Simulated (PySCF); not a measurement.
# C4H7N (SMILES N[C@H]1[C@H]2C[C@@H]12): PBE/def2-SVP (density fitting with cc-pvtz-jkfit)

What is the vertical ionisation energy of C4H7N at PBE/def2-SVP (density fitting with cc-pvtz-jkfit)? 

Program for the calculation: PySCF 2.14.0.

2 further runs of the same task are left out: 2 set aside as unsound or not needed.

## 1. The molecule

C4H7N has 12 atoms, charge 0, and is taken as a singlet. As SMILES, `N[C@H]1[C@H]2C[C@@H]12`. The coordinates come from a GFN2-xTB relaxation. This is one conformer, not always the lowest.

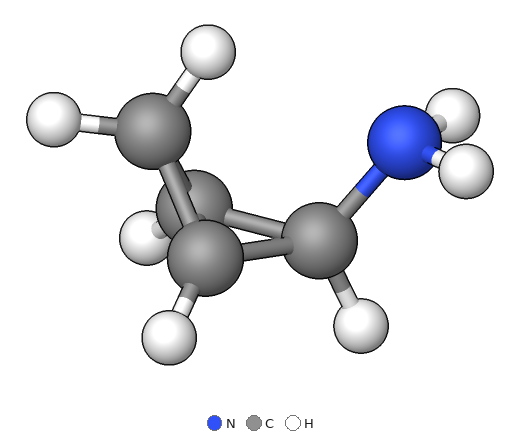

Viewed from a chosen angle; nitrogen blue, carbon grey, hydrogen white.

## 2. A single-point energy at PBE/def2-SVP (density fitting with cc-pvtz-jkfit)

mol.xyz

```xyz
12

N     -0.169570    -1.336700     0.949630
C      0.504950    -0.100300     0.654830
C      0.691680     0.308240    -0.772410
C     -0.759290     0.325860    -1.137480
C     -0.277480     1.040880     0.085830
H      0.483140    -2.112540     0.931570
H     -0.597350    -1.299050     1.867950
H      1.318770     0.174800     1.337780
H      1.564800     0.592700    -1.319380
H     -1.053260     0.930310    -1.986160
H     -1.330010    -0.582170    -1.010820
H     -0.376380     2.057980     0.398660
```

run.py

```python
from pyscf import gto, dft

mol = gto.M(
    atom='mol.xyz',
    verbose=3,
    basis='def2-svp',
    max_memory=1860,
    charge=0,
)

mf = dft.RKS(mol, xc='pbe')
mf = mf.density_fit(auxbasis='cc-pvtz-jkfit')
mf.conv_tol = 1e-10
mf.grids.level = 4
mf.kernel()
if not mf.converged:
    mf = mf.newton().run(mf.mo_coeff, mf.mo_occ)

e_final = mf.e_tot
print('E = %.10f Eh' % e_final)
```

Run with:

```sh
$ OMP_NUM_THREADS=1 python run.py
```

Log:

```text
converged SCF energy = -210.872934391718
E = -210.8729343917 Eh
```

It took 24 s on 1 thread of Arm Neoverse V1, shared host; peak memory 0.44 GiB.

## 3. The doublet cation

input.py

```python
from pyscf import gto, dft

molecule = gto.M(
    atom='''
N     -0.169570    -1.336700     0.949630
C      0.504950    -0.100300     0.654830
C      0.691680     0.308240    -0.772410
C     -0.759290     0.325860    -1.137480
C     -0.277480     1.040880     0.085830
H      0.483140    -2.112540     0.931570
H     -0.597350    -1.299050     1.867950
H      1.318770     0.174800     1.337780
H      1.564800     0.592700    -1.319380
H     -1.053260     0.930310    -1.986160
H     -1.330010    -0.582170    -1.010820
H     -0.376380     2.057980     0.398660
''',
    basis='def2-svp',
    spin=1,
    verbose=4,
    max_memory=1860,
    charge=1,
)

mf = dft.UKS(molecule, xc='pbe')
mf = mf.density_fit(auxbasis='cc-pvtz-jkfit')
mf.grids.level = 4
mf.conv_tol = 1e-10
mf.kernel()
if not mf.converged:
    mf = mf.newton().run(mf.mo_coeff, mf.mo_occ)

e_final = mf.e_tot
print('E(%s) = %.9f' % ('PBE', e_final))
```

Run with:

```sh
$ OMP_NUM_THREADS=1 python input.py
```

Log:

```text
PySCF version 2.14.0

[... 90 lines left out ...]
[... the frontier-level lines of each cycle are left out ...]
[... 1 line left out ...]
[... 90 lines left out ...]
SCF not converged.
SCF energy = -210.548886429407 after 50 cycles  <S^2> = 0.75207855  2S+1 = 2.0020775
[... 19 lines left out ...]
    J. P. Perdew, K. Burke, and M. Ernzerhof.,  Phys. Rev. Lett. 78, 1396 (1997)
    J. P. Perdew, K. Burke, and M. Ernzerhof.,  Phys. Rev. Lett. 77, 3865 (1996)
    J. P. Perdew, K. Burke, and M. Ernzerhof.,  Phys. Rev. Lett. 78, 1396 (1997)
radial grids:
    Treutler-Ahlrichs [JCP 102, 346 (1995); DOI:10.1063/1.469408] (M4) radial grids

becke partition: Becke, JCP 88, 2547 (1988); DOI:10.1063/1.454033
pruning grids: <function nwchem_prune>
grids dens level: 4
symmetrized grids: False
atomic radii adjust function: <function treutler_atomic_radii_adjust>
small_rho_cutoff = 0
******** <class 'pyscf.df.df_jk.DFUKS'> Newton solver flags ********
SCF tol = 1e-10
conv_tol_grad = None
max. SCF cycles = 50
direct_scf = False
max_cycle_inner = 12
max_stepsize = 0.05
ah_start_tol = 1e+09
ah_level_shift = 0
ah_conv_tol = 1e-12
ah_lindep = 1e-14
ah_start_cycle = 1
ah_max_cycle = 40
ah_grad_trust_region = 2.5
kf_interval = 4
kf_trust_region = 5
canonicalization = True
Set conv_tol_grad to 1e-05
Initial guess E= -210.548886429407  |g|= 0.000962619
macro= 0  E= -210.54888711693  delta_E= -6.87523e-07  |g|= 0.000962619  1 KF 4 JK
macro= 1  E= -210.54888711693  delta_E= -3.41061e-13  |g|= 2.10097e-06  1 KF 2 JK
Canonicalize SCF orbitals
macro X = 2  E=-210.54888711693  |g|= 2.10097e-06  total 3 KF 9 JK
converged SCF energy = -210.54888711693  <S^2> = 0.75207642  2S+1 = 2.0020753
E(PBE) = -210.548887117
```

Wall time 2 min (1 thread of Arm Neoverse V1, shared host); peak memory 0.66 GiB.

## 4. What came out

At PBE/def2-SVP (density fitting with cc-pvtz-jkfit):

| quantity | value |
| --- | --- |
| singlet C4H7N: total energy | -210.87293 Eh |
| singlet C4H7N: dipole moment | 1.39 D |
| singlet C4H7N: HOMO energy | -5.13 eV |
| singlet C4H7N: LUMO energy | 1.24 eV |
| singlet C4H7N: HOMO–LUMO gap | 6.37 eV |
| doublet cation: total energy | -210.54889 Eh |
| doublet cation: HOMO energy (highest over α and β) | -12.18 eV |
| doublet cation: LUMO energy (lowest over α and β) | -12.13 eV |
| doublet cation: ⟨S²⟩ | 0.752 |
| vertical ionisation energy (to the doublet cation) | 8.818 eV |

Removing an electron at fixed nuclei costs 8.82 eV (203 kcal/mol). −ε(HOMO) before ionisation, 5.13 eV, is 3.69 eV below this ionisation energy. Mulliken charges (singlet C4H7N) run from -0.15 on N1 to +0.09 on H7. Mulliken charges (doublet cation) run from -0.02 on C2 to +0.18 on H6.
